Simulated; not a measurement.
# BH2 (doublet): one geometry, many settings at distance B1–H2 = 1.487 Å

Aim: run BH2 (doublet) at one geometry under a spread of methods and options, and see what each costs and gives.

Program: an electronic-structure code, Gaussian basis. Level of theory: the settings change from run to run. These are calculated values, not measurements.

15 further runs of the same task are left out: 11 that didn't finish, 4 set aside as unsound or not needed.

**1. The system**

The geometry derives from a PBE0/def2-TZVP stationary point (not a proven minimum). One bond is set to the value named and the two fragments are kept rigid.

3 atoms, charge 0, spin multiplicity 2.

Atoms are counted from 1 here; the program's logs count them from 0.

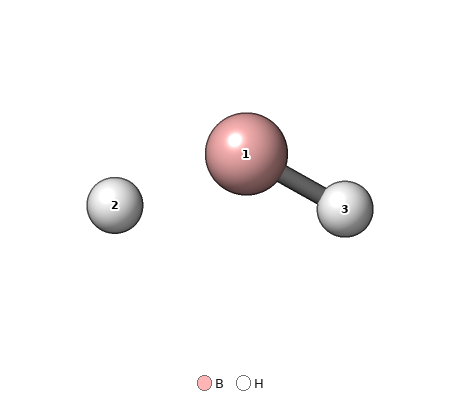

The structure; boron pink, hydrogen white; atoms are numbered from 1 in the order of the file.

**2. HF/6-31++G****

in.yaml reads:

```yaml
crystal:
  periodic: [false, false, false]
  atoms:
    - {symbol: B, position_ang: [0.000000, -0.089937, 0.021010]}
    - {symbol: H, position_ang: [0.000000, 0.545517, -1.323373]}
    - {symbol: H, position_ang: [0.000000, 0.419136, 1.098018]}
basis:
  gaussian: {orbitals: "6-31++G**"}
magnetization: {spin_polarized: true, initial_magnetization: 1}
hamiltonian: {xc: hf}
accuracy: high
scf: {lower_state_search: light}
output: {orbitals: {seedname: orbitals}}
```

On the command line:

```
> dft run in.yaml --threads 1 --pin off --events-out ev --progress --plain --max-ram 2393MiB
```

Output:

```text
Functional definition: HF
  name "HF"
  cite "Fock, Z. Phys. 61, 126 (1930) doi:10.1007/BF01340294"
  parent pbe
  exchange = exact_x
  correlation = 0
566 factors; integrals over basis functions are off by at most 3.4e-9 eV
mean field evaluation 1: about -699.1900 eV, gradient 7.2e0 eV
mean field evaluation 2: about -699.1901 eV, gradient 7.2e0 eV
mean field evaluation 4: about -700.0046 eV, gradient 8.1e-1 eV
mean field evaluation 8: about -700.0249 eV, gradient 4.8e-3 eV
mean field evaluation 16: about -699.4366 eV, gradient 1.7e0 eV
mean field evaluation 32: about -700.0249 eV, gradient 4.5e-8 eV
mean field -700.02485272 eV, -25.7254388435 hartree, gradient 4.5e-8 eV, S^2 0.752269; 0 other end points of the search recorded, 0 dependent functions left out
reference -700.02485272 eV, -25.7254388435 hartree; 4, 3 occupied and 27, 28 virtual orbitals, 566 factors
Total energy: -700.02485272 eV, -25.7254388435 hartree
```

Run time: 0.15 s. Hardware: 1 thread of Arm Neoverse V2, shared host.

From the report: ⟨S²⟩ of the determinant 0.752 (pure doublet: 0.75).

**3. MRCISD+Q(3,3)/def2-SVPD**

in.yaml reads:

```yaml
crystal:
  periodic: [false, false, false]
  atoms:
    - {symbol: B, position_ang: [0.000000, -0.089937, 0.021010]}
    - {symbol: H, position_ang: [0.000000, 0.545517, -1.323373]}
    - {symbol: H, position_ang: [0.000000, 0.419136, 1.098018]}
basis:
  gaussian: {orbitals: def2-SVPD, fitting: {mean_field: def2-universal-jkfit}}
magnetization: {spin_polarized: false, initial_magnetization: 1}
correlation: {method: fic_mrcisd_q, electrons: valence, active_space: {window: {electrons: 3, orbitals: 3}, states: [{multiplicity: 2, weights: [1, 1, 0.5]}]}}
accuracy: high
scf: {lower_state_search: off}
```

Same command.

Output, cut to the lines that bear on the results:

```text
Functional definition: HF
  name "HF"
  cite "Fock, Z. Phys. 61, 126 (1930) doi:10.1007/BF01340294"
  parent pbe
[...]
111 factors; integrals over basis functions are off by at most 4.6e-1 eV
[...]
mean field -699.43890643 eV, -25.7039057148 hartree, gradient 1.4e-8 eV, S^2 0.750000; 0 other end points of the search recorded, 0 dependent functions left out
reference -699.43890643 eV, -25.7039057148 hartree; 4, 3 occupied and 32, 33 virtual orbitals, 111 factors
state -699.39466210 eV, -25.7022797654 hartree
state -697.92854436 eV, -25.6484009322 hartree
state -693.08397028 eV, -25.4703661186 hartree
contracted CI cycle   1: correlation 0.00000000 eV, 0.0000000000 hartree, residual 1.19e1 eV
contracted CI cycle   2: correlation -2.39811903 eV, -0.0881292487 hartree, residual 2.18e0 eV
contracted CI cycle   3: correlation -2.50059645 eV, -0.0918952247 hartree, residual 6.83e-1 eV
[...]
contracted CI cycle  10: correlation -3.13621459 eV, -0.1152537603 hartree, residual 7.19e-4 eV
contracted CI cycle  11: correlation -3.13621460 eV, -0.1152537609 hartree, residual 2.85e-4 eV
contracted CI cycle  12: correlation -3.13621461 eV, -0.1152537610 hartree, residual 1.18e-4 eV
contracted CI cycle  13: correlation -3.13621461 eV, -0.1152537610 hartree, residual 4.35e-5 eV
contracted CI cycle  14: correlation -3.13621461 eV, -0.1152537610 hartree, residual 1.60e-5 eV
contracted CI cycle  15: correlation -3.13621461 eV, -0.1152537610 hartree, residual 5.53e-6 eV
contracted CI cycle  16: correlation -3.13621461 eV, -0.1152537610 hartree, residual 1.85e-6 eV
contracted CI cycle  17: correlation -3.13621461 eV, -0.1152537610 hartree, residual 5.30e-7 eV
state -693.08397028 eV, -25.4703661186 hartree; corrected -696.57188604 eV, -25.5985446584 hartree
Total energy: -700.49816106 eV, -25.7428326043 hartree
Checks for a lower state left out: stability, starts, cluster_reference, orbital_swaps, neighbouring_geometries, increment
```

Run time: 0.45 s. Hardware: 1 thread of Arm Neoverse V2, shared host.

From the report: 4 determinants; active occupations (of the averaged states) 1.79, 0.60, 0.60.

**4. CCSDT(Q) on ROHF/6-31G***

in.yaml reads:

```yaml
crystal:
  periodic: [false, false, false]
  atoms:
    - {symbol: B, position_ang: [0.000000, -0.089937, 0.021010]}
    - {symbol: H, position_ang: [0.000000, 0.545517, -1.323373]}
    - {symbol: H, position_ang: [0.000000, 0.419136, 1.098018]}
basis:
  gaussian: {orbitals: "6-31G*"}
magnetization: {spin_polarized: false, initial_magnetization: 1}
correlation: {method: ccsdt_q, electrons: valence}
scf: {lower_state_search: light}
```

Same command.

Output, cut to the lines that bear on the results:

```text
Functional definition: HF
  name "HF"
  cite "Fock, Z. Phys. 61, 126 (1930) doi:10.1007/BF01340294"
  parent pbe
[...]
331 factors; integrals over basis functions are off by at most 1.7e-7 eV
[...]
mean field -699.88297614 eV, -25.7202249753 hartree, gradient 5.8e-6 eV, S^2 0.750000; 3 other end points of the search recorded, 0 dependent functions left out
determinant -699.88297614 eV, -25.7202249753 hartree, with singles and doubles -701.93717245 eV, -25.7957152974 hartree
determinant -698.33082700 eV, -25.6631845464 hartree, with singles and doubles -700.70890871 eV, -25.7505774377 hartree
1 core orbitals not correlated: weight in the atoms' cores, before any rotation towards them, 1.000 or more for the frozen orbitals, at most 0.000 for the correlated occupied ones
reference -699.88297614 eV, -25.7202249753 hartree; 3, 2 occupied and 15, 16 virtual orbitals, 331 factors
second order -1.53089867 eV of doubles, -0.01805720 eV of singles
cycle   1  -1.88491400 eV  change   -3.4e-1 eV  update   5.0e-2
[...]
cycle  15  -2.10560890 eV  change   -3.9e-8 eV  update   1.1e-7
perturbative correction -0.00014525 eV, -0.0000053380 hartree
Total energy: -701.98873029 eV, -25.7976100133 hartree
```

Run time: 0.96 s. Hardware: 1 thread of Arm Neoverse V2, shared host.

From the report: correlation -2.1058 eV; T1 0.015; largest double amplitude 0.07.

**5. BCCD/aug-cc-pVDZ**

in.yaml reads:

```yaml
crystal:
  periodic: [false, false, false]
  atoms:
    - {symbol: B, position_ang: [0.000000, -0.089937, 0.021010]}
    - {symbol: H, position_ang: [0.000000, 0.545517, -1.323373]}
    - {symbol: H, position_ang: [0.000000, 0.419136, 1.098018]}
basis:
  gaussian: {orbitals: aug-cc-pVDZ}
magnetization: {spin_polarized: true, initial_magnetization: 1}
hamiltonian: {xc: {name: B3LYP}}
correlation: {method: bccd, electrons: outside_noble_gas}
```

The command is unchanged.

Output, cut to the lines that bear on the results:

```text
Functional definition: B3LYP
  name "B3LYP"
  cite "Stephens, Devlin, Chabalowski & Frisch, J. Phys. Chem. 98, 11623 (1994) doi:10.1021/j100096a001"
  cite "Becke, Phys. Rev. A 38, 3098 (1988) doi:10.1103/PhysRevA.38.3098"
  cite "Lee, Yang & Parr, Phys. Rev. B 37, 785 (1988) doi:10.1103/PhysRevB.37.785"
  cite "Vosko, Wilk & Nusair, Can. J. Phys. 58, 1200 (1980) doi:10.1139/p80-159"
[...]
396 factors; integrals over basis functions are off by at most 1.0e-3 eV
[...]
mean field -705.15639632 eV, -25.9140195925 hartree, gradient 4.9e-6 eV, S^2 0.751433; 2 other end points of the search recorded, 0 dependent functions left out
1 core orbitals not correlated: weight in the atoms' cores, before any rotation towards them, 1.000 or more for the frozen orbitals, at most 0.000 for the correlated occupied ones
reference -699.95223429 eV, -25.7227701654 hartree; 3, 2 occupied and 37, 38 virtual orbitals, 396 factors
second order -1.98759814 eV of doubles, -0.08006302 eV of singles
cycle   1  -2.46548149 eV  change   -4.0e-1 eV  update   4.6e-2
[...]
cycle  10  -2.62551247 eV  change   -8.4e-7 eV  update   5.1e-6
Total energy: -702.57774675 eV, -25.8192559689 hartree
```

Run time: 0.96 s. Hardware: 1 thread of Arm Neoverse V2, shared host.

From the report: ⟨S²⟩ of the determinant 0.751 (pure doublet: 0.75); correlation -2.6255 eV; largest double amplitude 0.04.

**6. NEVPT2(5,4)/def2-SVPD**

in.yaml reads:

```yaml
crystal:
  periodic: [false, false, false]
  atoms:
    - {symbol: B, position_ang: [0.000000, -0.089937, 0.021010]}
    - {symbol: H, position_ang: [0.000000, 0.545517, -1.323373]}
    - {symbol: H, position_ang: [0.000000, 0.419136, 1.098018]}
basis:
  gaussian: {orbitals: def2-SVPD}
magnetization: {spin_polarized: false, initial_magnetization: 1}
correlation: {method: sc_nevpt2, electrons: valence, active_space: {window: {electrons: 5, orbitals: 4}}}
output: {forces: true}
```

Same command.

Output, cut to the lines that bear on the results:

```text
Functional definition: HF
  name "HF"
  cite "Fock, Z. Phys. 61, 126 (1930) doi:10.1007/BF01340294"
  parent pbe
[...]
361 factors; integrals over basis functions are off by at most 8.5e-4 eV
[...]
mean field -699.43828993 eV, -25.7038830586 hartree, gradient 1.5e-6 eV, S^2 0.750000; 2 other end points of the search recorded, 0 dependent functions left out
reference -699.43828993 eV, -25.7038830586 hartree; 4, 3 occupied and 32, 33 virtual orbitals, 361 factors
state -699.99909231 eV, -25.7244921658 hartree
state -699.99909231 eV, -25.7244921658 hartree; corrected -701.31302109 eV, -25.7727781580 hartree
state -699.80914583 eV, -25.7175117615 hartree
state -699.80914583 eV, -25.7175117615 hartree; corrected -701.20163116 eV, -25.7686846536 hartree
state -699.99909231 eV, -25.7244921658 hartree; corrected -701.31302109 eV, -25.7727781580 hartree
[...]
Total energy: -701.31302109 eV, -25.7727781580 hartree
Atom 0 at     0.000000    -0.089937     0.021010 Å, force     0.000000     1.135826    -3.208314 eV/Å
Atom 1 at     0.000000     0.545517    -1.323373 Å, force    -0.000000    -1.344371     3.154654 eV/Å
Atom 2 at     0.000000     0.419136     1.098018 Å, force    -0.000000     0.208545     0.053660 eV/Å
Dipole moment:     0.000000     0.068430     0.071454 e Å
```

Wall time 0.39 s (1 thread of Arm Neoverse V2, shared host).

From the report: 24 determinants; active occupations 2.00, 1.96, 1.00, 0.04.

**7. CCSD/def2-mTZVP**

in.yaml reads:

```yaml
crystal:
  periodic: [false, false, false]
  atoms:
    - {symbol: B, position_ang: [0.000000, -0.089937, 0.021010]}
    - {symbol: H, position_ang: [0.000000, 0.545517, -1.323373]}
    - {symbol: H, position_ang: [0.000000, 0.419136, 1.098018]}
basis:
  gaussian: {orbitals: def2-mTZVP}
magnetization: {spin_polarized: true, initial_magnetization: 1}
hamiltonian: {xc: {name: PBE0}, pseudopotentials: {relativity: none}}
correlation: {method: ccsd, electrons: all}
accuracy: high
output: {forces: true}
```

The command is unchanged.

Output, cut to the lines that bear on the results:

```text
Functional definition: PBE0
  name "PBE0"
  cite "Adamo & Barone, J. Chem. Phys. 110, 6158 (1999) doi:10.1063/1.478522"
  cite "Perdew, Burke & Ernzerhof, Phys. Rev. Lett. 77, 3865 (1996) doi:10.1103/PhysRevLett.77.3865"
  parent pbe
[...]
464 factors; integrals over basis functions are off by at most 9.3e-9 eV
[...]
mean field -703.86387451 eV, -25.8665202922 hartree, gradient 4.3e-8 eV, S^2 0.751021; 2 other end points of the search recorded, 0 dependent functions left out
reference -699.98586592 eV, -25.7240061052 hartree; 4, 3 occupied and 21, 22 virtual orbitals, 464 factors
second order -2.02853464 eV of doubles, -0.07190102 eV of singles
cycle   1  -2.41679839 eV  change   -3.2e-1 eV  update   4.5e-2
[...]
cycle  22  -2.56941780 eV  change  -3.9e-11 eV  update  6.3e-10
[...]
Total energy: -702.55528372 eV, -25.8184304678 hartree
Atom 0 at     0.000000    -0.089937     0.021010 Å, force    -0.000000     1.271907    -3.020503 eV/Å
Atom 1 at     0.000000     0.545517    -1.323373 Å, force     0.000000    -1.368252     3.209049 eV/Å
Atom 2 at     0.000000     0.419136     1.098018 Å, force     0.000000     0.096345    -0.188546 eV/Å
Dipole moment:     0.000000     0.077260     0.072570 e Å
```

Run time: 2.3 s. Hardware: 1 thread of Arm Neoverse V2, shared host.

From the report: ⟨S²⟩ of the determinant 0.751 (pure doublet: 0.75); correlation -2.5694 eV; T1 0.006; largest double amplitude 0.04. The orbitals are Kohn-Sham ones, so correlation energy and T1 don't compare with those on Hartree-Fock orbitals.

**8. BCCD/6-31++G****

in.yaml reads:

```yaml
crystal:
  periodic: [false, false, false]
  atoms:
    - {symbol: B, position_ang: [0.000000, -0.089937, 0.021010]}
    - {symbol: H, position_ang: [0.000000, 0.545517, -1.323373]}
    - {symbol: H, position_ang: [0.000000, 0.419136, 1.098018]}
basis:
  gaussian: {orbitals: "6-31++G**", fitting: {mean_field: def2-universal-jkfit}}
magnetization: {spin_polarized: true, initial_magnetization: 1}
hamiltonian: {xc: {name: r2SCAN}}
correlation: {method: bccd, electrons: valence, diis_vectors: 12}
scf: {lower_state_search: full}
```

Launched as before.

Output, cut to the lines that bear on the results:

```text
Functional definition: r2SCAN
  name "r2SCAN"
  cite "Furness, Kaplan, Ning, Perdew & Sun, J. Phys. Chem. Lett. 11, 8208 (2020) doi:10.1021/acs.jpclett.0c02405"
  cite "Furness, Kaplan, Ning, Perdew & Sun, J. Phys. Chem. Lett. 11, 9248 (2020) doi:10.1021/acs.jpclett.0c03077"
  parent r2scan
[...]
111 factors; integrals over basis functions are off by at most 3.9e-1 eV
[...]
mean field -704.37139328 eV, -25.8851712629 hartree, gradient 6.6e-6 eV, S^2 0.751990; 4 other end points of the search recorded, 0 dependent functions left out
1 core orbitals not correlated: weight in the atoms' cores, before any rotation towards them, 1.000 or more for the frozen orbitals, at most 0.000 for the correlated occupied ones
reference -699.94395309 eV, -25.7224658368 hartree; 3, 2 occupied and 27, 28 virtual orbitals, 111 factors
second order -1.89158974 eV of doubles, -0.05127575 eV of singles
cycle   1  -2.27429380 eV  change   -3.3e-1 eV  update   4.3e-2
[...]
cycle  10  -2.42043747 eV  change   -2.6e-6 eV  update   3.3e-6
Total energy: -702.36439056 eV, -25.8114152733 hartree
```

It took 1.7 s on 1 thread of Arm Neoverse V2, shared host.

From the report: ⟨S²⟩ of the determinant 0.752 (pure doublet: 0.75); correlation -2.4204 eV; largest double amplitude 0.06.

**9. NEVPT2(5,6)/6-31G**

in.yaml reads:

```yaml
crystal:
  periodic: [false, false, false]
  atoms:
    - {symbol: B, position_ang: [0.000000, -0.089937, 0.021010]}
    - {symbol: H, position_ang: [0.000000, 0.545517, -1.323373]}
    - {symbol: H, position_ang: [0.000000, 0.419136, 1.098018]}
basis:
  gaussian: {orbitals: 6-31G}
magnetization: {spin_polarized: false, initial_magnetization: 1}
correlation: {method: sc_nevpt2, electrons: all, active_space: {window: {electrons: 5, orbitals: 6}, states: [{multiplicity: 2, weights: [1, 1]}]}}
```

Launched as before.

Output:

```text
Functional definition: HF
  name "HF"
  cite "Fock, Z. Phys. 61, 126 (1930) doi:10.1007/BF01340294"
  parent pbe
  exchange = exact_x
  correlation = 0
288 factors; integrals over basis functions are off by at most 1.7e-7 eV
mean field evaluation 1: about -698.8742 eV, gradient 8.2e0 eV
mean field evaluation 2: about -698.8718 eV, gradient 8.2e0 eV
mean field evaluation 4: about -699.6240 eV, gradient 5.0e-1 eV
mean field evaluation 8: about -699.6265 eV, gradient 4.6e-4 eV
mean field evaluation 16: about -699.6260 eV, gradient 2.8e-1 eV
mean field -699.62651500 eV, -25.7108002024 hartree, gradient 3.6e-6 eV, S^2 0.750000; 2 other end points of the search recorded, 0 dependent functions left out
reference -699.62651500 eV, -25.7108002024 hartree; 4, 3 occupied and 9, 10 virtual orbitals, 288 factors
state -700.79729056 eV, -25.7538254108 hartree
state -699.58384338 eV, -25.7092320493 hartree
state -700.79729056 eV, -25.7538254108 hartree; corrected -701.15515755 eV, -25.7669767798 hartree
state -699.58384338 eV, -25.7092320493 hartree; corrected -699.95500811 eV, -25.7228721017 hartree
Total energy: -700.55508283 eV, -25.7449244407 hartree
```

Wall time 0.18 s (1 thread of Arm Neoverse V2, shared host).

From the report: 150 determinants; active occupations (of the averaged states) 1.97, 1.94, 0.52, 0.51, 0.04, 0.02.

**10. NEVPT2(3,5)/aug-cc-pVDZ**

in.yaml reads:

```yaml
crystal:
  periodic: [false, false, false]
  atoms:
    - {symbol: B, position_ang: [0.000000, -0.089937, 0.021010]}
    - {symbol: H, position_ang: [0.000000, 0.545517, -1.323373]}
    - {symbol: H, position_ang: [0.000000, 0.419136, 1.098018]}
basis:
  gaussian: {orbitals: aug-cc-pVDZ}
magnetization: {spin_polarized: false, initial_magnetization: 1}
correlation: {method: sc_nevpt2, electrons: all, active_space: {window: {electrons: 3, orbitals: 5}}}
```

Same command.

Output, cut to the lines that bear on the results:

```text
Functional definition: HF
  name "HF"
  cite "Fock, Z. Phys. 61, 126 (1930) doi:10.1007/BF01340294"
  parent pbe
[...]
396 factors; integrals over basis functions are off by at most 1.0e-3 eV
[...]
mean field -700.04222463 eV, -25.7260772497 hartree, gradient 1.9e-6 eV, S^2 0.750000; 5 other end points of the search recorded, 0 dependent functions left out
reference -700.04222463 eV, -25.7260772497 hartree; 4, 3 occupied and 37, 38 virtual orbitals, 396 factors
state -700.87195765 eV, -25.7565693757 hartree
state -700.87195765 eV, -25.7565693757 hartree; corrected -702.18279980 eV, -25.8047419361 hartree
state -700.84928757 eV, -25.7557362655 hartree
state -700.84928757 eV, -25.7557362655 hartree; corrected -702.17453763 eV, -25.8044383069 hartree
state -700.87195765 eV, -25.7565693757 hartree; corrected -702.18279980 eV, -25.8047419361 hartree
Total energy: -702.18279980 eV, -25.8047419361 hartree
```

It took 1.1 s on 1 thread of Arm Neoverse V2, shared host.

From the report: 28 determinants; active occupations 1.95, 1.00, 0.03, 0.01, 0.01.

**11. The runs in one table**

Where basis and cores are those of an earlier FCI/aug-cc-pVDZ run (-702.6571 eV), and the state is the same kind, the miss against it is given.

```
                                           level         correlated  functions  energy (eV)  from FCI (meV)    time
                                    HF/6-31++G**                            31    -700.0249                  0.15 s
MRCISD+Q(3,3)/def2-SVPD (mean of several states)            valence         36    -700.4982                  0.45 s
                         CCSDT(Q) on ROHF/6-31G*            valence         19    -701.9887                  0.96 s
            BCCD/aug-cc-pVDZ (on B3LYP orbitals)  outside noble gas         41    -702.5777            79.3  0.96 s
                           NEVPT2(5,4)/def2-SVPD            valence         36    -701.3130                  0.39 s
              CCSD/def2-mTZVP (on PBE0 orbitals)                all         25    -702.5553                   2.3 s
             BCCD/6-31++G** (on r2SCAN orbitals)            valence         31    -702.3644                   1.7 s
      NEVPT2(5,6)/6-31G (mean of several states)                all         13    -700.5551                  0.18 s
                         NEVPT2(3,5)/aug-cc-pVDZ                all         41    -702.1828                   1.1 s
```

**12. What came out**

```
quantity                                      value
    runs                                          9
quickest                       HF/6-31++G**, 0.15 s
 slowest  CCSD/def2-mTZVP (on PBE0 orbitals), 2.3 s
```

Total energies in different bases, with other cores or another treatment of relativity can't be set against each other. CCSD/def2-mTZVP (on PBE0 orbitals) took 15 times as long as HF/6-31++G**; the jobs differ in more than the method. Cores frozen from Kohn-Sham orbitals shift the total energy.
